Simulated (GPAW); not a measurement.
# The (100) face of fcc Pb (6-atom slab): surface electronic structure, part 2 of 3

Aim: the bands that angle-resolved photoemission would see on the (100) face of fcc Pb (6-atom slab), and the vacuum level. Spin–orbit coupling is left out of the bands unless a step names it.

GPAW 26.7.0; DFT, PBEsol, PAW datasets of GPAW, plane waves, scalar-relativistic.

So far: Set-up; The crystal that the slab is cut from.

## 3. Relaxing the atoms

System of this step: Pb. The cell holds 6 atoms: 6 Pb. Cell: a = 3.500 Å, b = 4.950 Å, c = 26.375 Å, α = 90.0°, β = 90.0°, γ = 135.0°. It derives from Pb. How the cell was made: stoichiometric; both faces alike. Regions: L1, 1 atom (1 Pb); L2, 1 atom (1 Pb); L3, 1 atom (1 Pb); mid, 1 atom (1 Pb); rest, 2 atoms (2 Pb). Vacuum lies along c.

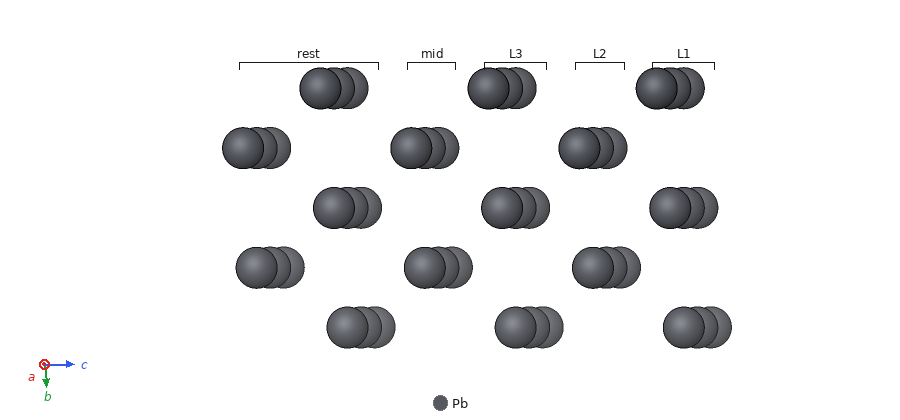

The cell of this step (lead dark grey). 2×2×1 cells are drawn. Some periodic images of atoms are drawn too.

Levels and vacuum steps follow bond lengths, so the atoms are relaxed first. 2 atoms are held to stand for the bulk.

The input, run.py:

```python
import json
import numpy as np
from ase import Atoms
from ase.parallel import paropen
from gpaw import GPAW, PW, FermiDirac, Mixer, MixerDif, setup_paths
from ase.constraints import FixAtoms
from ase.optimize import BFGS

setup_paths.insert(0, '.')
atoms = Atoms(['Pb', 'Pb', 'Pb', 'Pb', 'Pb', 'Pb'],
              cell=[[3.500207, 0.0, 0.0], [-3.500207, 3.500207, 0.0], [0.0, 0.0, 26.3751]],
              scaled_positions=[[1.0, 1.0, 0.734598], [1.0, 0.5, 0.640759], [1.0, 1.0, 0.54692], [1.0, 0.5, 0.45308], [1.0, 1.0, 0.359241], [1.0, 0.5, 0.265402]],
              pbc=(True, True, True))
params = dict(mode=PW(420),
              xc='PBEsol',
              kpts={'size': (12, 12, 1), 'gamma': True},
              occupations=FermiDirac(0.05),
              nbands=-8,
              maxiter=200,
              txt='gs.txt',
              mixer=Mixer(0.05, 8, 80))
atoms.set_constraint(FixAtoms([2, 3]))
atoms.calc = calc = GPAW(**params)
opt = BFGS(atoms, trajectory='relax.traj', logfile='relax.log')
done = opt.run(fmax=0.03, steps=45)
atoms.get_potential_energy()
ef = calc.get_fermi_level()
nk, ns = len(calc.get_ibz_k_points()), calc.get_number_of_spins()
out = dict(free=atoms.get_potential_energy(force_consistent=True), ef=ef, nel=calc.get_number_of_electrons(), cell=atoms.cell[:], frac=atoms.get_scaled_positions(wrap=False),
           eig=[[calc.get_eigenvalues(k, s) for k in range(nk)] for s in range(ns)], forces=atoms.get_forces(apply_constraint=False), done=bool(done))
out['v'] = calc.get_electrostatic_potential().mean(axis=(0, 1))
with paropen('out.json', 'w') as f:
    json.dump(out, f, default=lambda a: a.tolist())
```

The run is started by

```console
$ gpaw-setup -f PBEsol Pb > setup.log
$ OMP_NUM_THREADS=1 mpirun -n 4 gpaw python run.py > run.log
```

Numbers of over 12 decimals in the logs are rounded to 6 here.

The program printed:

```text
__  _  _
 | _ |_)|_||  |
 |__||  | ||/\| - 26.7.0

units:  Angstrom and eV
cores:  4
OpenMP: True

Versions:

Paths:

Git-hashes:

OMP_NUM_THREADS: 1

Environment variables:
  GPAW_CPUPY:          False
  GPAW_DEBUG:          False
  GPAW_MPI_BACKEND:    cgpaw
  GPAW_MPI_OPTIONS:    None
  GPAW_NO_C_EXTENSION: False
  GPAW_NO_GPU_MPI:     False
  GPAW_TRACE:          False
  GPAW_USE_GPUS:       False

Input parameters:
  mode=PW(ecut=420.0),
  kpts=MonkhorstPack(size=(12, 12, 1), gamma=True),
  maxiter=200,
  mixer=Pulay(name='pulay', nmaxold=8, beta=0.05, weight=80, sigma=0.015, g_ss=None),
  nbands=-8,
  occupations=Occupations(name='fermi-dirac', width=0.05, fixmagmom=False),
  xc=XC(name='PBEsol')

Diagonalizing LCAO Hamiltonian
Converting LCAO to pw mode

        Pb

            Pb

        Pb

            Pb

        Pb

            Pb

Atoms  # Å, Bohr magnetons
|   | symbol |        x |        y |         z |    initial magnetic moments |
|---|--------|----------|----------|-----------|-----------------------------|
| 0 |     Pb | 0.000000 | 3.500207 | 19.375096 | ( 0.0000,  0.0000,  0.0000) |
| 1 |     Pb | 1.750104 | 1.750104 | 16.900083 | ( 0.0000,  0.0000,  0.0000) |
| 2 |     Pb | 0.000000 | 3.500207 | 14.425070 | ( 0.0000,  0.0000,  0.0000) |
| 3 |     Pb | 1.750104 | 1.750104 | 11.950030 | ( 0.0000,  0.0000,  0.0000) |
| 4 |     Pb | 0.000000 | 3.500207 |  9.475017 | ( 0.0000,  0.0000,  0.0000) |
| 5 |     Pb | 1.750104 | 1.750104 |  7.000004 | ( 0.0000,  0.0000,  0.0000) |

Unit cell  # Å
| periodic |         x |        y |         z |   lengths |     angles |
|----------|-----------|----------|-----------|-----------|------------|
|      yes |  3.500207 | 0.000000 |  0.000000 |  3.500207 |  90.000000 |
|      yes | -3.500207 | 3.500207 |  0.000000 |  4.950040 |  90.000000 |
|      yes |  0.000000 | 0.000000 | 26.375100 | 26.375100 | 135.000000 |

Number of symmetries: 4
Symmetry operations  # r_c * U_cc + t_c -> r_c
|   | kind |            matrix            |
|---|------|------------------------------|
| 0 |  σ   |  1, 1, 0,  0,-1, 0,  0, 0, 1 |
| 1 |  E   |  1, 0, 0,  0, 1, 0,  0, 0, 1 |
| 2 |  C2  | -1, 0, 0,  0,-1, 0,  0, 0, 1 |
| 3 |  σ   | -1,-1, 0,  0, 1, 0,  0, 0, 1 |

BZ-sampling:
  Number of BZ points: 144
  Number of IBZ points: 43

  Monkhorst-Pack size: [12, 12, 1]
  Monkhorst-Pack shift: [0.041667, 0.041667, 0.0]

K-points  # in reciprocal-cell coordinates
|     |                                coordinates |     weight |
|-----|--------------------------------------------|------------|
|   0 | ( -0.00000000,  -0.00000000,   0.00000000) | 0.00694444 |
|   1 | (  0.08333333,  -0.16666667,   0.00000000) | 0.01388889 |
|   2 | (  0.08333333,  -0.08333333,   0.00000000) | 0.02777778 |
|   3 | (  0.08333333,  -0.00000000,   0.00000000) | 0.01388889 |
|   4 | (  0.16666667,  -0.33333333,   0.00000000) | 0.01388889 |
|   5 | (  0.16666667,  -0.25000000,   0.00000000) | 0.02777778 |
|   6 | (  0.16666667,  -0.16666667,   0.00000000) | 0.02777778 |
|   7 | (  0.16666667,  -0.08333333,   0.00000000) | 0.02777778 |
|   8 | (  0.16666667,  -0.00000000,   0.00000000) | 0.01388889 |
|   9 | (  0.25000000,  -0.41666667,   0.00000000) | 0.02777778 |
| ... |                                            |            |
|  42 | (  0.50000000,   0.50000000,   0.00000000) | 0.01388889 |

Plane wave coefficients: 6376
Cutoff: 420.0 eV

Spin-components: 1 (collinear spins)
Bands:           50
Projectors:      36
Spin-degeneracy: 2
Datatype:        complex128

  Storage: CPU
  Wave functions: 216_479_200 bytes (54_119_800 per core)
  Projectors: 90_921_264 bytes (22_730_316 per core)

Parallelization:
  kpt:    4
  domain: 1
  band:   1

Density:
  Valence electrons: 84.0
  Components: 1
  Grid points: [ 24  24 125]
  Charge: 0.0  # |e|

Potential:
  Grid points: [ 24  24 125]

species:
  Pb:
    name:    Lead
    Z:       82.0
    valence: 14
    core:    68
    charge:  0.0  # [|e|]
    compensation charges:
      type: gauss
      rc: 0.38  # [Å]
      lmax: 2
    cutoffs:
      filter: 2.36  # [Å]
      core: 2.43  # [Å]
    projectors
    | kind |    occ | energy [eV] | rcut [Å] |
    |------|--------|-------------|----------|
    |   6s |  2.000 |     -12.024 |    1.259 |
    |   6p |  2.000 |      -3.525 |    1.275 |
    |   5d | 10.000 |     -21.194 |    1.217 |
    |    s |        |      15.187 |    1.259 |
    |    p |        |      23.686 |    1.275 |
    |    d |        |       6.017 |    1.217 |

    Using partial waves for Pb as LCAO basis

Reference energy: -3402737.965563  # eV

eigensolver:
  PPCG
  Converge bands: occupied
  niter=2

density mixing:
  Pulay-Mixer
  Linear mixing parameters: 0.05
  Old densities: 8
  Fourier metric: weight=80, sigma=0.015

occupation numbers:
  Fermi-Dirac:
    width: 0.0500  # eV

poisson solver:
  ecut: 3360.0  # eV

xc functional:
  name: PBEsol with 2 nearest neighbor stencil

Initialization done in: 3.486 s

convergence criteria:
- Maximum [total energy] change in last 3 cyles: 0.0005 eV / valence electron
- Maximum integral of absolute [dens]ity change: 0.0001 electrons / valence electron
- Maximum integral of absolute [eigenst]ate change: 4e-08 eV^2 / valence electron
maximum number of iterations: 200

SCF iterations
|iter     |     time |      energy | eigst |  dens |
|---------|----------|-------------|-------|-------|
|iter:   1|       0s |  -24.501194 | -0.11 |       |
|iter:   2|       5s |  -24.510134 | -1.62 | -1.71 |
|iter:   3|       9s |  -24.492238c| -2.77 | -1.77 |
|iter:   4|      14s |  -24.424626 | -2.18 | -1.80 |
|iter:   5|      19s |  -24.418613 | -3.36 | -2.13 |
|iter:   6|      23s |  -24.416471c| -2.90 | -2.19 |
|iter:   7|      28s |  -24.413603c| -3.58 | -2.46 |
|iter:   8|      32s |  -24.413364c| -4.07 | -2.98 |
|iter:   9|      37s |  -24.413359c| -4.68 | -3.24 |
|iter:  10|      41s |  -24.413300c| -4.62 | -3.25 |
|iter:  11|      46s |  -24.413321c| -5.53 | -3.78 |
|iter:  12|      50s |  -24.413315c| -5.72 | -3.92 |
|iter:  13|      55s |  -24.413313c| -6.48 | -4.27c|
|iter:  14|      59s |  -24.413310c| -6.57 | -4.34c|
|iter:  15|      64s |  -24.413314c| -6.46 | -4.48c|
|iter:  16|      68s |  -24.413314c| -7.19 | -4.86c|
|iter:  17|      72s |  -24.413315c| -7.56c| -4.87c|

Converged in 17 steps
SCF loop duration: 76.473 s (4.498 s/step)
Energy contributions relative to reference atoms: (reference = -3402737.965563)

Energy contributions:
  Kinetic:          42.332655
  Coulomb:         -44.528280
  Zero:              0.311358
  External:          0.000000
[...]
|iter:   5|     610s |  -24.523202 | -3.53 | -2.59 |
[...]
|iter:  15|     655s |  -24.507755c| -7.13 | -4.47c|
|iter:  16|     657s |  -24.507755c| -7.87c| -4.71c|

Converged in 16 steps
SCF loop duration: 68.005 s (4.250 s/step)
Energy contributions relative to reference atoms: (reference = -3402737.965563)

Energy contributions:
  Kinetic:          48.009768
  Coulomb:         -48.926583
  Zero:              0.319490
  External:          0.000000
  Xc:              -23.896069
  Entropy:          -0.028720
  Spinorbit:         0.000000
  ----------------------------
  Free energy:     -24.522115
  Extrapolated:    -24.507755

dipole moment: (-44.425875, -44.425785, 0.000674)  # |e|*Ang

Fermi level: 2.525
Eigenvalues  # (at kpt = [-0.000, -0.000, 0.000])
| band index |      eig [eV] | occ [0-2] |
|------------|---------------|-----------|
[...]
|        ... |               |           |
[...]
|        ... |               |           |
[...]
No gap
No difference between direct/indirect transitions

Forces  # eV/Ang
|        x |        y |        z |
|----------|----------|----------|
[...]
Force computation time: 0.321  # s

[...]
Pb

            Pb

Atoms  # Å, Bohr magnetons
|   | symbol |        x |        y |         z |    initial magnetic moments |
|---|--------|----------|----------|-----------|-----------------------------|
[...]
| 4 |     Pb | 0.000000 | 3.500207 |  9.414126 | ( 0.0000,  0.0000,  0.0000) |
| 5 |     Pb | 1.750104 | 1.750104 |  7.181965 | ( 0.0000,  0.0000,  0.0000) |

Unit cell  # Å
| periodic |         x |        y |         z |   lengths |     angles |
|----------|-----------|----------|-----------|-----------|------------|
|      yes |  3.500207 | 0.000000 |  0.000000 |  3.500207 |  90.000000 |
|      yes | -3.500207 | 3.500207 |  0.000000 |  4.950040 |  90.000000 |
|      yes |  0.000000 | 0.000000 | 26.375100 | 26.375100 | 135.000000 |

Initialization done in: 0.698 s

convergence criteria:
- Maximum [total energy] change in last 3 cyles: 0.0005 eV / valence electron
- Maximum integral of absolute [dens]ity change: 0.0001 electrons / valence electron
- Maximum integral of absolute [eigenst]ate change: 4e-08 eV^2 / valence electron
maximum number of iterations: 200

SCF iterations
|iter     |     time |      energy | eigst |  dens |
|---------|----------|-------------|-------|-------|
|iter:   1|     662s |  -24.512496c| -3.01 |       |
[...]
|iter:   5|     680s |  -24.508574c| -6.25 | -3.77 |
|iter:   6|     684s |  -24.508560c| -6.10 | -3.81 |
|iter:   7|     689s |  -24.508552c| -6.01 | -4.02c|
|iter:   8|     693s |  -24.508554c| -6.71 | -4.25c|
|iter:   9|     698s |  -24.508554c| -7.48c| -4.63c|

Converged in 9 steps
SCF loop duration: 39.886 s (4.432 s/step)
Energy contributions relative to reference atoms: (reference = -3402737.965563)

Energy contributions:
  Kinetic:          48.214278
  Coulomb:         -49.077583
  Zero:              0.316413
  External:          0.000000
  Xc:              -23.947315
  Entropy:          -0.028693
  Spinorbit:         0.000000
  ----------------------------
  Free energy:     -24.522901
  Extrapolated:    -24.508554

dipole moment: (-44.425647, -44.425856, -0.001499)  # |e|*Ang

Fermi level: 2.526
Eigenvalues  # (at kpt = [-0.000, -0.000, 0.000])
| band index |      eig [eV] | occ [0-2] |
|------------|---------------|-----------|
[...]
|        ... |               |           |
[...]
|        ... |               |           |
[...]
No gap
No difference between direct/indirect transitions

Forces  # eV/Ang
|        x |        y |        z |
|----------|----------|----------|
[...]
| -0.00000 |  0.00000 |  0.04058 |  # Pb   4
|  0.00000 |  0.00000 | -0.01548 |  # Pb   5

Force computation time: 0.312  # s

        Pb

            Pb

        Pb

            Pb

        Pb

            Pb

Atoms  # Å, Bohr magnetons
|   | symbol |        x |        y |         z |    initial magnetic moments |
|---|--------|----------|----------|-----------|-----------------------------|
| 0 |     Pb | 0.000000 | 3.500207 | 19.179491 | ( 0.0000,  0.0000,  0.0000) |
| 1 |     Pb | 1.750104 | 1.750104 | 16.942020 | ( 0.0000,  0.0000,  0.0000) |
| 2 |     Pb | 0.000000 | 3.500207 | 14.425070 | ( 0.0000,  0.0000,  0.0000) |
| 3 |     Pb | 1.750104 | 1.750104 | 11.950030 | ( 0.0000,  0.0000,  0.0000) |
| 4 |     Pb | 0.000000 | 3.500207 |  9.433458 | ( 0.0000,  0.0000,  0.0000) |
| 5 |     Pb | 1.750104 | 1.750104 |  7.195455 | ( 0.0000,  0.0000,  0.0000) |

Unit cell  # Å
| periodic |         x |        y |         z |   lengths |     angles |
|----------|-----------|----------|-----------|-----------|------------|
|      yes |  3.500207 | 0.000000 |  0.000000 |  3.500207 |  90.000000 |
|      yes | -3.500207 | 3.500207 |  0.000000 |  4.950040 |  90.000000 |
|      yes |  0.000000 | 0.000000 | 26.375100 | 26.375100 | 135.000000 |

Initialization done in: 0.693 s

convergence criteria:
- Maximum [total energy] change in last 3 cyles: 0.0005 eV / valence electron
- Maximum integral of absolute [dens]ity change: 0.0001 electrons / valence electron
- Maximum integral of absolute [eigenst]ate change: 4e-08 eV^2 / valence electron
maximum number of iterations: 200

SCF iterations
|iter     |     time |      energy | eigst |  dens |
|---------|----------|-------------|-------|-------|
|iter:   1|     703s |  -24.519939c| -2.58 |       |
|iter:   2|     707s |  -24.509400c| -3.35 | -2.48 |
|iter:   3|     712s |  -24.509370c| -4.59 | -3.30 |
|iter:   4|     716s |  -24.509297c| -5.41 | -3.36 |
|iter:   5|     721s |  -24.509227c| -5.30 | -3.47 |
|iter:   6|     725s |  -24.509208c| -5.67 | -3.65 |
|iter:   7|     729s |  -24.509188c| -5.75 | -3.78 |
|iter:   8|     734s |  -24.509190c| -6.51 | -4.03c|
|iter:   9|     738s |  -24.509190c| -7.06 | -4.34c|
|iter:  10|     743s |  -24.509191c| -7.60c| -4.51c|

Converged in 10 steps
SCF loop duration: 44.102 s (4.410 s/step)
Energy contributions relative to reference atoms: (reference = -3402737.965563)

Energy contributions:
  Kinetic:          48.458989
  Coulomb:         -49.254606
  Zero:              0.316009
  External:          0.000000
  Xc:              -24.015179
  Entropy:          -0.028806
  Spinorbit:         0.000000
  ----------------------------
  Free energy:     -24.523594
  Extrapolated:    -24.509191

dipole moment: (-44.425817, -44.426174, -0.002584)  # |e|*Ang

Fermi level: 2.530
Eigenvalues  # (at kpt = [-0.000, -0.000, 0.000])
| band index |      eig [eV] | occ [0-2] |
|------------|---------------|-----------|
[...]
|        ... |               |           |
[...]
|         39 |         4.600 |     0.000 |
|         40 |         4.600 |     0.000 |
|         41 |         4.662 |     0.000 |
|         42 |         4.968 |     0.000 |
|         43 |         4.968 |     0.000 |
|         44 |         5.837 |     0.000 |
|         45 |         5.870 |     0.000 |
|        ... |               |           |
|         49 |         7.780 |     0.000 |

No gap
No difference between direct/indirect transitions

Forces  # eV/Ang
|        x |        y |        z |
|----------|----------|----------|
|  0.00000 |  0.00000 |  0.00960 |  # Pb   0
|  0.00000 |  0.00000 | -0.00484 |  # Pb   1
|  0.00000 |  0.00000 | -0.14626 |  # Pb   2
|  0.00000 |  0.00000 |  0.14720 |  # Pb   3
| -0.00000 | -0.00000 |  0.00248 |  # Pb   4
|  0.00000 |  0.00000 | -0.00875 |  # Pb   5

Force computation time: 0.317  # s

timing:  # [seconds]
  Total:  751.124  # ━━━━━━━━━━━━━━━━━━━━━━━━━━━━━━━━━━━━━━━━━━━━━━━━━━━━━━━━
  Init:     3.199  #
  SCF:    733.724  # ━━━━━━━━━━━━━━━━━━━━━━━━━━━━━━━━━━━━━━━━━━━━━━━━━━━━━━╸
  Forces:   4.468  # ╸
  Move:     9.103  # ╸

Max RSS: 356.836  # MiB
```

It took 13 min on 4 MPI ranks of Intel Xeon 6975P-C (Granite Rapids), shared host.

Relaxation path:

```tsv
step	energy less that of the first step (eV)	largest force (eV/Å)
1	0.0000	0.3380
2	-0.0054	0.3276
3	-0.0081	0.5881
4	-0.0752	0.1616
5	-0.0868	0.0861
6	-0.0881	0.0569
7	-0.0882	0.0408
8	-0.0880	0.0425
9	-0.0882	0.0462
10	-0.0901	0.0453
11	-0.0681	0.2926
12	-0.0944	0.0603
13	-0.0952	0.0408
14	-0.0959	0.0096
```

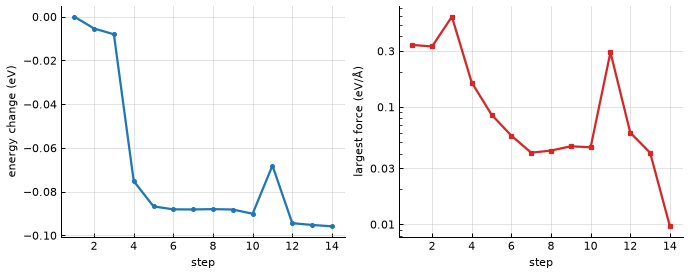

Energy and largest force along the relaxation.

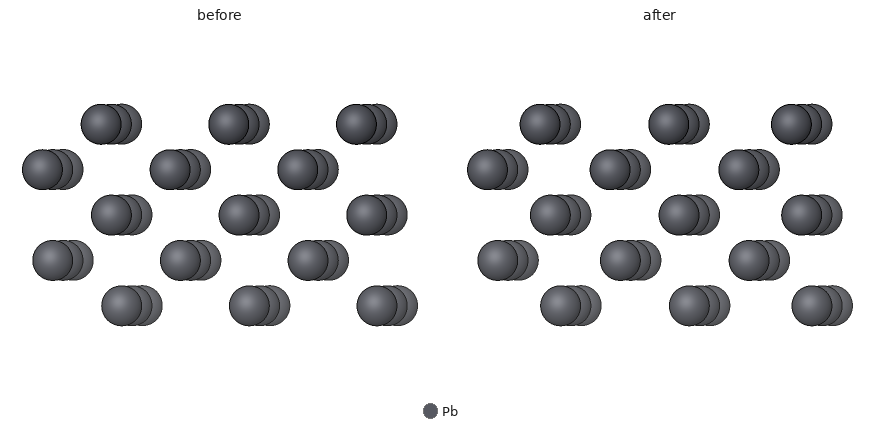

The structure before and after the relaxation, drawn at the same scale.

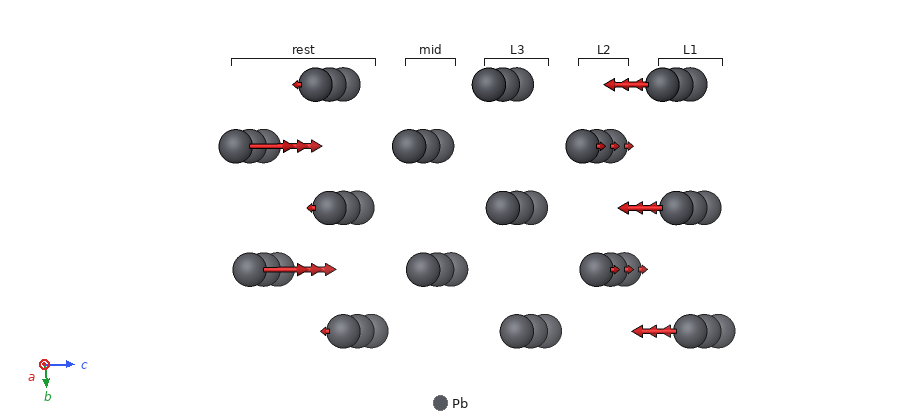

Displacements in the relaxation, exaggerated; the longest in the cell stands for 0.20 Å. 2×2×1 cells are drawn. Some periodic images of atoms are drawn too.

The atoms that moved most (Å):

```tsv
atom	dx	dy	dz	length
Pb1	0.000	0.000	-0.196	0.196
Pb6	0.000	0.000	0.195	0.195
Pb2	0.000	0.000	0.042	0.042
Pb5	0.000	0.000	-0.042	0.042
```

Final coordinates:

```
Pb
1.0
     3.50021    0.00000    0.00000
    -3.50021    3.50021    0.00000
     0.00000    0.00000   26.37510
Pb
6
Direct
  0.00000 0.00000 0.72718
  0.00000 0.50000 0.64235
  0.00000 0.00000 0.54692
  0.00000 0.50000 0.45308
  0.00000 0.00000 0.35767
  0.00000 0.50000 0.27281
```

This step gave:

- free energy: -24.52 eV
- Fermi energy: 2.530 eV
- work function, upper face: 3.856 eV
- work function, lower face: 3.856 eV

The relaxation ends 16 meV an atom lower, with a reported largest force of 0.0096 eV/Å.

(Part 2 of 3 ends here.)

[Logs are printed without paths, hosts, clocks, repeated set-up lines and the standing remarks that a program may print on its own settings, such as how far it seeks lower states.]

[Hosts, paths, dates, database ids (printed as entryN), source tags and the programs' standing remarks are cut or masked in the printed files.]

[Maps of the electrostatic potential energy from the unnamed code leave out the sawtooth potential of an applied field or a dipole correction, so their vacuum need not be flat; work functions include it.]
